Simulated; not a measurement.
# C6H18N3OV: single points with varied inputs

How do the results and run time of C6H18N3OV respond when the settings are drawn wide?

Method: the settings change from run to run; program: unnamed code, Gaussian basis.

### 1 The geometry

The structure was relaxed beforehand with PBE0-D4 in a triple-zeta def2 set.

SMILES `C[N](C)[V](=[O])([N](C)C)[N](C)C`, 29 atoms, charge 0, spin multiplicity 1.

Atoms are counted from 1 here; the program's logs count them from 0.

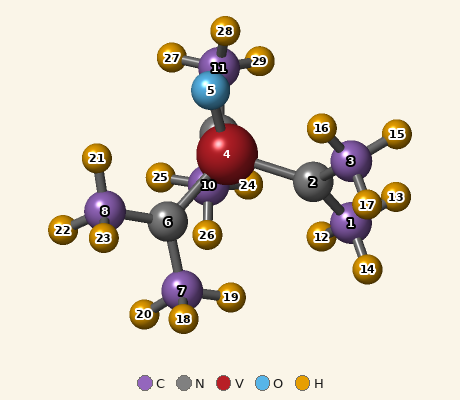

The structure; carbon purple, nitrogen grey, vanadium red, oxygen blue, hydrogen amber; atoms are numbered from 1 in the order of the file.

### 2 B2GP-PLYP/6-31G*

This run has atoms shaken by 0.03 Å.

in.yaml

```yaml
crystal:
  periodic: [false, false, false]
  atoms:
    - {symbol: C, position_ang: [-1.591667, 0.154759, 1.864674]}
    - {symbol: N, position_ang: [-0.180005, 0.194439, 1.719132]}
    - {symbol: C, position_ang: [0.443221, 0.590371, 2.967165]}
    - {symbol: V, position_ang: [0.742763, -0.243419, 0.169828]}
    - {symbol: O, position_ang: [2.252468, -0.600468, 0.515856]}
    - {symbol: N, position_ang: [0.761256, 1.251166, -0.933440]}
    - {symbol: C, position_ang: [-0.403698, 2.115759, -1.078246]}
    - {symbol: C, position_ang: [1.878729, 1.678122, -1.735965]}
    - {symbol: N, position_ang: [-0.091612, -1.637889, -0.628902]}
    - {symbol: C, position_ang: [-1.232601, -1.491594, -1.491386]}
    - {symbol: C, position_ang: [0.372866, -2.972164, -0.625730]}
    - {symbol: H, position_ang: [-2.084316, -0.076857, 0.894222]}
    - {symbol: H, position_ang: [-1.876100, -0.582848, 2.640952]}
    - {symbol: H, position_ang: [-2.062489, 1.169079, 2.153181]}
    - {symbol: H, position_ang: [0.183895, -0.184190, 3.746157]}
    - {symbol: H, position_ang: [1.558873, 0.525355, 2.881715]}
    - {symbol: H, position_ang: [0.169261, 1.523243, 3.318813]}
    - {symbol: H, position_ang: [-0.185678, 3.163558, -0.751636]}
    - {symbol: H, position_ang: [-1.277718, 1.729447, -0.501785]}
    - {symbol: H, position_ang: [-0.785946, 2.159951, -2.178148]}
    - {symbol: H, position_ang: [2.719699, 1.023138, -1.512044]}
    - {symbol: H, position_ang: [1.601796, 1.698422, -2.760734]}
    - {symbol: H, position_ang: [2.224698, 2.755033, -1.457087]}
    - {symbol: H, position_ang: [-2.093268, -2.075152, -1.103734]}
    - {symbol: H, position_ang: [-1.067319, -1.761857, -2.554169]}
    - {symbol: H, position_ang: [-1.588225, -0.442321, -1.550767]}
    - {symbol: H, position_ang: [0.680792, -3.309111, -1.596825]}
    - {symbol: H, position_ang: [1.280449, -3.033771, -0.077246]}
    - {symbol: H, position_ang: [-0.382057, -3.618710, -0.200429]}
basis:
  gaussian: {orbitals: "6-31G*"}
hamiltonian: {xc: {name: B2GP-PLYP}}
output: {forces: true}
```

Run with:

```console
$ dft run in.yaml --threads 11 --pin off --events-out ev --progress --plain --max-ram 174080MiB --backend cpu
```

The log of the run, shortened:

```text
Functional definition: B2GP-PLYP
  name "B2GP-PLYP"
  cite "Karton, Tarnopolsky, Lamère, Schatz & Martin, J. Phys. Chem. A 112, 12868 (2008) doi:10.1021/jp801805p"
  cite "Becke, Phys. Rev. A 38, 3098 (1988) doi:10.1103/PhysRevA.38.3098"
  cite "Lee, Yang & Parr, Phys. Rev. B 37, 785 (1988) doi:10.1103/PhysRevB.37.785"
[...]
2373 factors; integrals over basis functions are off by at most 7.4e-4 eV
[...]
mean field -38670.77432600 eV, -1421.1247444883 hartree, gradient 2.0e-6 eV, S^2 0.000000; 0 other end points of the search recorded, 0 dependent functions left out
15 core orbitals not correlated: weight in the atoms' cores, before any rotation towards them, 1.000 or more for the frozen orbitals, at most 0.000 for the correlated occupied ones
reference -38670.77450442 eV, -1421.1247510449 hartree; 38, 38 occupied and 169, 169 virtual orbitals, 2373 factors
second order -65.96900425 eV of doubles, -0.00000000 eV of singles
[...]
Total energy: -38694.52334595 eV, -1421.9975048737 hartree
Atom 0 at    -1.591667     0.154759     1.864674 Å, force    -1.832616     0.906749    -0.390346 eV/Å
Atom 1 at    -0.180005     0.194439     1.719132 Å, force     0.433306     0.848407     0.579071 eV/Å
Atom 2 at     0.443221     0.590371     2.967165 Å, force     2.007999    -3.705131    -0.055485 eV/Å
Atom 3 at     0.742763    -0.243419     0.169828 Å, force    -0.320742     1.404387     0.381312 eV/Å
[...]
Atom 13 at    -2.062489     1.169079     2.153181 Å, force     0.847781    -1.219850    -0.103150 eV/Å
Atom 14 at     0.183895    -0.184190     3.746157 Å, force     0.055117     0.762277    -0.358154 eV/Å
Atom 15 at     1.558873     0.525355     2.881715 Å, force    -0.954834     0.294246    -0.056053 eV/Å
Atom 16 at     0.169261     1.523243     3.318813 Å, force    -0.787295     2.249151     0.594550 eV/Å
Atom 17 at    -0.185678     3.163558    -0.751636 Å, force    -0.135475    -0.661560    -0.197116 eV/Å
Atom 18 at    -1.277718     1.729447    -0.501785 Å, force     0.764375     0.344840    -0.200728 eV/Å
Atom 19 at    -0.785946     2.159951    -2.178148 Å, force     0.800687     0.002513     1.555191 eV/Å
Atom 20 at     2.719699     1.023138    -1.512044 Å, force     0.039716    -0.012073    -0.446959 eV/Å
Atom 21 at     1.601796     1.698422    -2.760734 Å, force    -0.004808    -0.146588    -1.296998 eV/Å
Atom 22 at     2.224698     2.755033    -1.457087 Å, force    -0.610316    -1.504060    -0.389910 eV/Å
Atom 23 at    -2.093268    -2.075152    -1.103734 Å, force     0.311039     0.010125    -0.257377 eV/Å
Atom 24 at    -1.067319    -1.761857    -2.554169 Å, force     0.277978    -0.293041     0.469376 eV/Å
Atom 25 at    -1.588225    -0.442321    -1.550767 Å, force     0.290483    -0.414096     0.272044 eV/Å
Atom 26 at     0.680792    -3.309111    -1.596825 Å, force    -0.333542    -0.362213    -1.056073 eV/Å
Atom 27 at     1.280449    -3.033771    -0.077246 Å, force     0.675949    -0.164565     1.037327 eV/Å
Atom 28 at    -0.382057    -3.618710    -0.200429 Å, force    -0.199528    -0.618449     0.084145 eV/Å
Dipole moment:    -0.512726     0.079721    -0.171439 e Å
```

It took 16 s on 11 threads of AMD EPYC 7R13, shared host; peak memory 1.3 GiB.

Largest force 4.215 eV/Å, dipole 2.62 D.

### 3 PBE0/STO-3G

Set apart from the defaults: unrestricted orbitals, a point charge of -1.00 e beside it, high accuracy.

in.yaml

```yaml
crystal:
  periodic: [false, false, false]
  atoms:
    - {symbol: C, position_ang: [-1.596073, 0.173446, 1.833669]}
    - {symbol: N, position_ang: [-0.163273, 0.230813, 1.730366]}
    - {symbol: C, position_ang: [0.474727, 0.549573, 2.981556]}
    - {symbol: V, position_ang: [0.733501, -0.190810, 0.170430]}
    - {symbol: O, position_ang: [2.215820, -0.575558, 0.510837]}
    - {symbol: N, position_ang: [0.724277, 1.267893, -0.964346]}
    - {symbol: C, position_ang: [-0.414235, 2.136172, -1.093596]}
    - {symbol: C, position_ang: [1.857731, 1.714500, -1.732399]}
    - {symbol: N, position_ang: [-0.095657, -1.621903, -0.654194]}
    - {symbol: C, position_ang: [-1.257290, -1.463368, -1.486253]}
    - {symbol: C, position_ang: [0.387026, -2.978361, -0.620936]}
    - {symbol: H, position_ang: [-2.053636, -0.104631, 0.881599]}
    - {symbol: H, position_ang: [-1.913064, -0.570431, 2.579496]}
    - {symbol: H, position_ang: [-2.015888, 1.143560, 2.138608]}
    - {symbol: H, position_ang: [0.198817, -0.173147, 3.763495]}
    - {symbol: H, position_ang: [1.558317, 0.540018, 2.872193]}
    - {symbol: H, position_ang: [0.172121, 1.545655, 3.336328]}
    - {symbol: H, position_ang: [-0.170953, 3.162440, -0.781114]}
    - {symbol: H, position_ang: [-1.247254, 1.796124, -0.474308]}
    - {symbol: H, position_ang: [-0.766251, 2.184895, -2.134792]}
    - {symbol: H, position_ang: [2.711414, 1.057217, -1.572856]}
    - {symbol: H, position_ang: [1.626427, 1.725248, -2.807583]}
    - {symbol: H, position_ang: [2.150065, 2.736884, -1.451148]}
    - {symbol: H, position_ang: [-2.100859, -2.065688, -1.117534]}
    - {symbol: H, position_ang: [-1.054287, -1.780863, -2.519720]}
    - {symbol: H, position_ang: [-1.581559, -0.420987, -1.523679]}
    - {symbol: H, position_ang: [0.616424, -3.343150, -1.632938]}
    - {symbol: H, position_ang: [1.291122, -3.048402, -0.017668]}
    - {symbol: H, position_ang: [-0.366911, -3.655241, -0.193114]}
basis:
  gaussian: {orbitals: STO-3G, point_charges: [{charge: -1.00, position_ang: [6.667, -0.537, 0.071]}]}
magnetization: {spin_polarized: true, initial_magnetization: 0}
hamiltonian: {xc: {name: PBE0}}
accuracy: high
```

The command is unchanged.

The log of the run:

```text
Functional definition: PBE0
  name "PBE0"
  cite "Adamo & Barone, J. Chem. Phys. 110, 6158 (1999) doi:10.1063/1.478522"
  cite "Perdew, Burke & Ernzerhof, Phys. Rev. Lett. 77, 3865 (1996) doi:10.1103/PhysRevLett.77.3865"
  parent pbe
  parameter a = 0.25
  parameter kappa = 0.804
  parameter beta = 0.06672455060314922
  exchange = (1 - a)*pbe_x(kappa = kappa, mu = beta*pi^2/3) + a*exact_x
  correlation = pbe_c(beta = beta)
2224 factors; integrals over basis functions are off by at most 6.4e-9 eV
mean field evaluation 1: about -38262.9035 eV, gradient 5.0e1 eV
mean field evaluation 2: about -37996.4576 eV, gradient 2.2e2 eV
mean field evaluation 4: about -38276.6238 eV, gradient 7.8e0 eV
mean field evaluation 8: about -38276.9799 eV, gradient 4.8e-1 eV
mean field evaluation 16: about -38276.9269 eV, gradient 1.7e-3 eV
mean field -38276.92689911 eV, -1406.6511185094 hartree, gradient 3.5e-8 eV, S^2 0.000000; 0 other end points of the search recorded, 0 dependent functions left out
reference -38276.92690224 eV, -1406.6511186244 hartree; 53, 53 occupied and 33, 33 virtual orbitals, 2224 factors
Total energy: -38276.92690224 eV, -1406.6511186244 hartree
```

It took 4.5 s on 11 threads of AMD EPYC 7R13, shared host; peak memory 0.96 GiB.

⟨S²⟩ 0.000.

### 4 wB97M-V/def2-mTZVP

Options: a grid of angular degree 11, high accuracy, the search for lower states set to off.

in.yaml: that of step 3 with these lines changed.

```diff
@@ -33,5 +33,5 @@
 basis:
-  gaussian: {orbitals: STO-3G, point_charges: [{charge: -1.00, position_ang: [6.667, -0.537, 0.071]}]}
-magnetization: {spin_polarized: true, initial_magnetization: 0}
-hamiltonian: {xc: {name: PBE0}}
+  gaussian: {orbitals: def2-mTZVP, final_grid: {core_spheres: 5, valence_spheres: 4, degree: 11}}
+hamiltonian: {xc: {name: wB97M-V}}
 accuracy: high
+scf: {lower_state_search: off}
```

Run with:

```console
$ dft run in.yaml --threads 11 --pin off --events-out ev --progress --plain --max-ram 174080MiB --backend cuda --devices 0, --max-vram 75GiB
```

The log of the run, shortened:

```text
Functional definition: wB97M-V
  name "wB97M-V"
  cite "Mardirossian & Head-Gordon, J. Chem. Phys. 144, 214110 (2016) doi:10.1063/1.4952647"
  cite "Becke, J. Chem. Phys. 107, 8554 (1997) doi:10.1063/1.475007"
  cite "Vydrov & Van Voorhis, J. Chem. Phys. 133, 244103 (2010) doi:10.1063/1.3521275"
  # Of w^i u^j: cxij and so on, Table III.
[...]
  gx(w, u) = 1 - cx + cx01*u + cx10*w
  gss(w, u) = css00 + css04*u^4 + css10*w + css20*w^2 + css43*w^4*u^3
  gos(w, u) = cos00 + cos10*w + (cos20 + cos21*u)*w^2 + (cos60 + cos61*u)*w^6
[...]
      + integral(e_c_pw_mod_opposite_spin*gos(b97_w_opposite, b97_u_opposite)) + vv10(b, c)
[...]
6100 factors; integrals over basis functions are off by at most 5.5e-8 eV
883 factors; integrals over basis functions are off by at most 2.6e-9 eV
[...]
mean field -38718.11778444 eV, -1422.8645844953 hartree, gradient 3.3e-8 eV, S^2 0.000000; 0 other end points of the search recorded, 0 dependent functions left out
reference -38718.11780284 eV, -1422.8645851716 hartree; 53, 53 occupied and 229, 229 virtual orbitals, 6100 factors
Total energy: -38718.11780284 eV, -1422.8645851716 hartree
Checks for a lower state left out: stability, starts, cluster_reference, orbital_swaps, neighbouring_geometries, increment
```

Wall time 7.5 s (1 × H100 with 11 threads of AMD EPYC 7R13, shared host); peak host memory 1.4 GiB.

### 5 revPBE/aug-cc-pVDZ

Set apart from the defaults: unrestricted orbitals, D3(BJ) dispersion, the search for lower states set to light.

in.yaml: that of step 4 with these lines changed.

```diff
@@ -33,5 +33,6 @@
 basis:
-  gaussian: {orbitals: def2-mTZVP, final_grid: {core_spheres: 5, valence_spheres: 4, degree: 11}}
-hamiltonian: {xc: {name: wB97M-V}}
-accuracy: high
-scf: {lower_state_search: off}
+  gaussian: {orbitals: aug-cc-pVDZ}
+magnetization: {spin_polarized: true, initial_magnetization: 0}
+hamiltonian: {xc: {name: revPBE}, dispersion: d3bj}
+scf: {lower_state_search: light}
+output: {forces: true}
```

Launched as before.

The log of the run, shortened:

```text
Functional definition: revPBE
  name "revPBE"
  cite "Zhang & Yang, Phys. Rev. Lett. 80, 890 (1998) doi:10.1103/PhysRevLett.80.890"
  cite "Perdew, Burke & Ernzerhof, Phys. Rev. Lett. 77, 3865 (1996) doi:10.1103/PhysRevLett.77.3865"
[...]
3973 factors; their error is unknown
[...]
mean field -38719.32911505 eV, -1422.9091000741 hartree, gradient 1.7e-5 eV, S^2 0.000000; 0 other end points of the search recorded, 0 dependent functions left out
[...]
reference -38719.32931597 eV, -1422.9091074578 hartree; 53, 53 occupied and 398, 398 virtual orbitals, 3973 factors
Total energy: -38721.33369484 eV, -1422.9827670228 hartree
Atom 0 at    -1.596073     0.173446     1.833669 Å, force    -0.189885    -0.017701    -0.035667 eV/Å
Atom 1 at    -0.163273     0.230813     1.730366 Å, force    -0.015807     0.054186     0.009674 eV/Å
[...]
Atom 19 at    -0.766251     2.184895    -2.134792 Å, force    -0.150638     0.032042    -0.426270 eV/Å
Atom 20 at     2.711414     1.057217    -1.572856 Å, force     0.347720    -0.267631     0.056862 eV/Å
Atom 21 at     1.626427     1.725248    -2.807583 Å, force    -0.088298     0.013791    -0.453601 eV/Å
Atom 22 at     2.150065     2.736884    -1.451148 Å, force     0.131810     0.435134     0.104486 eV/Å
Atom 23 at    -2.100859    -2.065688    -1.117534 Å, force    -0.352770    -0.248112     0.139389 eV/Å
Atom 24 at    -1.054287    -1.780863    -2.519720 Å, force     0.069979    -0.133582    -0.432483 eV/Å
Atom 25 at    -1.581559    -0.420987    -1.523679 Å, force    -0.123935     0.397096    -0.007963 eV/Å
Atom 26 at     0.616424    -3.343150    -1.632938 Å, force     0.095822    -0.170625    -0.423572 eV/Å
Atom 27 at     1.291122    -3.048402    -0.017668 Å, force     0.364227    -0.034904     0.249227 eV/Å
Atom 28 at    -0.366911    -3.655241    -0.193114 Å, force    -0.311872    -0.294243     0.173269 eV/Å
Dipole moment:    -0.538833     0.139371    -0.123402 e Å
```

Run time: 6.5 s. Hardware: 1 × H100 with 11 threads of AMD EPYC 7R13, shared host; peak host memory 1.1 GiB.

Largest force 1.827 eV/Å, dipole 2.74 D, ⟨S²⟩ 0.000.

### 6 wB97X-V/ANO-RCC-VTZP

This run has multiplicity 3.

in.yaml: that of step 5 with these lines changed.

```diff
@@ -33,6 +33,5 @@
 basis:
-  gaussian: {orbitals: aug-cc-pVDZ}
-magnetization: {spin_polarized: true, initial_magnetization: 0}
-hamiltonian: {xc: {name: revPBE}, dispersion: d3bj}
-scf: {lower_state_search: light}
+  gaussian: {orbitals: ANO-RCC-VTZP}
+magnetization: {spin_polarized: true, initial_magnetization: 2}
+hamiltonian: {xc: {name: wB97X-V}}
 output: {forces: true}
```

Launched as before.

The log of the run, shortened:

```text
Functional definition: wB97X-V
  name "wB97X-V"
  cite "Mardirossian & Head-Gordon, Phys. Chem. Chem. Phys. 16, 9904 (2014) doi:10.1039/C3CP54374A"
  cite "Becke, J. Chem. Phys. 107, 8554 (1997) doi:10.1063/1.475007"
  cite "Vydrov & Van Voorhis, J. Chem. Phys. 133, 244103 (2010) doi:10.1063/1.3521275"
[...]
      + integral(e_c_pw_opposite_spin*poly(b97_u_opposite, cos0, cos1)) + vv10(b, c)
3817 factors; their error is unknown
1059 factors; integrals over basis functions are off by at most 6.1e-6 eV
[...]
mean field -38868.88822861 eV, -1428.4052961226 hartree, gradient 2.6e-7 eV, S^2 2.026622; 6 other end points of the search recorded, 0 dependent functions left out
[...]
reference -38868.88822336 eV, -1428.4052959297 hartree; 54, 52 occupied and 557, 559 virtual orbitals, 3817 factors
Total energy: -38868.88822336 eV, -1428.4052959297 hartree
Relativity: scalar
[...]
Atom 19 at    -0.766251     2.184895    -2.134792 Å, force     0.067617     0.026530    -0.036449 eV/Å
Atom 20 at     2.711414     1.057217    -1.572856 Å, force    -0.045634    -0.033432     0.062975 eV/Å
Atom 21 at     1.626427     1.725248    -2.807583 Å, force    -0.069133     0.043776    -0.015605 eV/Å
Atom 22 at     2.150065     2.736884    -1.451148 Å, force    -0.079041    -0.004625     0.012167 eV/Å
Atom 23 at    -2.100859    -2.065688    -1.117534 Å, force    -0.034847    -0.042144    -0.034224 eV/Å
Atom 24 at    -1.054287    -1.780863    -2.519720 Å, force    -0.018090    -0.003120    -0.022270 eV/Å
Atom 25 at    -1.581559    -0.420987    -1.523679 Å, force    -0.000672     0.050491     0.006986 eV/Å
Atom 26 at     0.616424    -3.343150    -1.632938 Å, force    -0.022527     0.009891    -0.016771 eV/Å
Atom 27 at     1.291122    -3.048402    -0.017668 Å, force     0.013623     0.057636     0.004650 eV/Å
Atom 28 at    -0.366911    -3.655241    -0.193114 Å, force    -0.039055    -0.011926    -0.017794 eV/Å
Dipole moment:    -0.760826     0.439736    -0.350672 e Å
```

Wall time 74 s (1 × H100 with 11 threads of AMD EPYC 7R13, shared host); peak host memory 3.1 GiB.

Largest force 3.450 eV/Å, dipole 4.54 D, ⟨S²⟩ 2.027.

### 7 PBE-QIDH/x2c-TZVPPall

in.yaml: that of step 6 with these lines changed.

```diff
@@ -33,5 +33,3 @@
 basis:
-  gaussian: {orbitals: ANO-RCC-VTZP}
-magnetization: {spin_polarized: true, initial_magnetization: 2}
-hamiltonian: {xc: {name: wB97X-V}}
-output: {forces: true}
+  gaussian: {orbitals: x2c-TZVPPall}
+hamiltonian: {xc: {name: PBE-QIDH}}
```

Same command.

The log of the run, shortened:

```text
Functional definition: PBE-QIDH
  name "PBE-QIDH"
  cite "Brémond, Sancho-García, Pérez-Jiménez & Adamo, J. Chem. Phys. 141, 031101 (2014) doi:10.1063/1.4890314"
  cite "Perdew, Burke & Ernzerhof, Phys. Rev. Lett. 77, 3865 (1996) doi:10.1103/PhysRevLett.77.3865"
[...]
3762 factors; integrals over basis functions are off by at most 1.0e-3 eV
[...]
mean field -38824.92273206 eV, -1426.7895939255 hartree, gradient 8.1e-6 eV, S^2 0.000000; 0 other end points of the search recorded, 0 dependent functions left out
15 core orbitals not correlated: weight in the atoms' cores, before any rotation towards them, 1.000 or more for the frozen orbitals, at most 0.000 for the correlated occupied ones
reference -38824.92275344 eV, -1426.7895947112 hartree; 38, 38 occupied and 573, 573 virtual orbitals, 3762 factors
second order -82.12793834 eV of doubles, -0.00000000 eV of singles
Total energy: -38852.29873289 eV, -1427.7956433998 hartree
Relativity: scalar
```

Wall time 6.5 s (1 × H100 with 11 threads of AMD EPYC 7R13, shared host); peak host memory 4.2 GiB.

### 8 wB97M-V/def2-TZVPP

Options: atoms shaken by 0.08 Å.

in.yaml

```yaml
crystal:
  periodic: [false, false, false]
  atoms:
    - {symbol: C, position_ang: [-1.585777, 0.056215, 1.756124]}
    - {symbol: N, position_ang: [-0.093960, 0.218919, 1.805701]}
    - {symbol: C, position_ang: [0.667257, 0.581583, 2.907660]}
    - {symbol: V, position_ang: [0.708659, -0.198152, 0.077343]}
    - {symbol: O, position_ang: [2.251827, -0.462304, 0.487559]}
    - {symbol: N, position_ang: [0.595706, 1.195965, -0.906279]}
    - {symbol: C, position_ang: [-0.466734, 2.082205, -1.001920]}
    - {symbol: C, position_ang: [1.944699, 1.614036, -1.693277]}
    - {symbol: N, position_ang: [-0.071192, -1.698511, -0.741450]}
    - {symbol: C, position_ang: [-1.022290, -1.506562, -1.358896]}
    - {symbol: C, position_ang: [0.440507, -3.037035, -0.606276]}
    - {symbol: H, position_ang: [-2.051175, -0.075678, 0.810991]}
    - {symbol: H, position_ang: [-1.922604, -0.539911, 2.593004]}
    - {symbol: H, position_ang: [-2.044045, 1.129560, 2.075940]}
    - {symbol: H, position_ang: [-0.013440, -0.090672, 3.789159]}
    - {symbol: H, position_ang: [1.504045, 0.605613, 2.704942]}
    - {symbol: H, position_ang: [0.099650, 1.593942, 3.369074]}
    - {symbol: H, position_ang: [-0.238124, 3.078455, -0.680031]}
    - {symbol: H, position_ang: [-1.205689, 1.827838, -0.493137]}
    - {symbol: H, position_ang: [-0.851024, 2.205567, -2.145180]}
    - {symbol: H, position_ang: [2.671985, 1.028994, -1.518118]}
    - {symbol: H, position_ang: [1.751171, 1.625915, -2.838320]}
    - {symbol: H, position_ang: [2.161316, 2.716122, -1.419104]}
    - {symbol: H, position_ang: [-2.116958, -2.111011, -1.228935]}
    - {symbol: H, position_ang: [-1.100780, -1.781643, -2.519777]}
    - {symbol: H, position_ang: [-1.584350, -0.394949, -1.530476]}
    - {symbol: H, position_ang: [0.666727, -3.282006, -1.616222]}
    - {symbol: H, position_ang: [1.404587, -3.127129, 0.020613]}
    - {symbol: H, position_ang: [-0.353852, -3.612220, -0.114643]}
basis:
  gaussian: {orbitals: def2-TZVPP}
hamiltonian: {xc: {name: wB97M-V}}
output: {forces: true}
```

Launched as before.

The log of the run, shortened:

```text
Functional definition: wB97M-V
  name "wB97M-V"
  cite "Mardirossian & Head-Gordon, J. Chem. Phys. 144, 214110 (2016) doi:10.1063/1.4952647"
  cite "Becke, J. Chem. Phys. 107, 8554 (1997) doi:10.1063/1.475007"
  cite "Vydrov & Van Voorhis, J. Chem. Phys. 133, 244103 (2010) doi:10.1063/1.3521275"
  # Of w^i u^j: cxij and so on, Table III.
[...]
  gx(w, u) = 1 - cx + cx01*u + cx10*w
  gss(w, u) = css00 + css04*u^4 + css10*w + css20*w^2 + css43*w^4*u^3
  gos(w, u) = cos00 + cos10*w + (cos20 + cos21*u)*w^2 + (cos60 + cos61*u)*w^6
[...]
      + integral(e_c_pw_mod_opposite_spin*gos(b97_w_opposite, b97_u_opposite)) + vv10(b, c)
3243 factors; their error is unknown
793 factors; integrals over basis functions are off by at most 9.2e-6 eV
[...]
Atom 19 at    -0.851024     2.205567    -2.145180 Å, force     0.790914    -0.326167     2.333714 eV/Å
Atom 20 at     2.671985     1.028994    -1.518118 Å, force     5.051027    -4.291522     1.745077 eV/Å
Atom 21 at     1.751171     1.625915    -2.838320 Å, force    -0.029988    -0.148698     1.895288 eV/Å
Atom 22 at     2.161316     2.716122    -1.419104 Å, force    -0.204552    -1.834525    -0.224465 eV/Å
Atom 23 at    -2.116958    -2.111011    -1.228935 Å, force     2.063323     0.699520     1.064539 eV/Å
Atom 24 at    -1.100780    -1.781643    -2.519777 Å, force     1.117027     0.255593     1.043527 eV/Å
Atom 25 at    -1.584350    -0.394949    -1.530476 Å, force     1.906187    -2.144480     1.086651 eV/Å
Atom 26 at     0.666727    -3.282006    -1.616222 Å, force     0.106604    -1.313279    -0.829911 eV/Å
Atom 27 at     1.404587    -3.127129     0.020613 Å, force    -1.632770     0.486250    -0.970713 eV/Å
Atom 28 at    -0.353852    -3.612220    -0.114643 Å, force     0.244726    -0.455656    -0.455598 eV/Å
Dipole moment:    -0.299748     0.348564    -0.258252 e Å
```

It took 7 s on 1 × H100 with 11 threads of AMD EPYC 7R13, shared host; peak host memory 1.6 GiB.

Largest force 25.261 eV/Å, dipole 2.53 D.

(Part 1 of 2 ends here.)
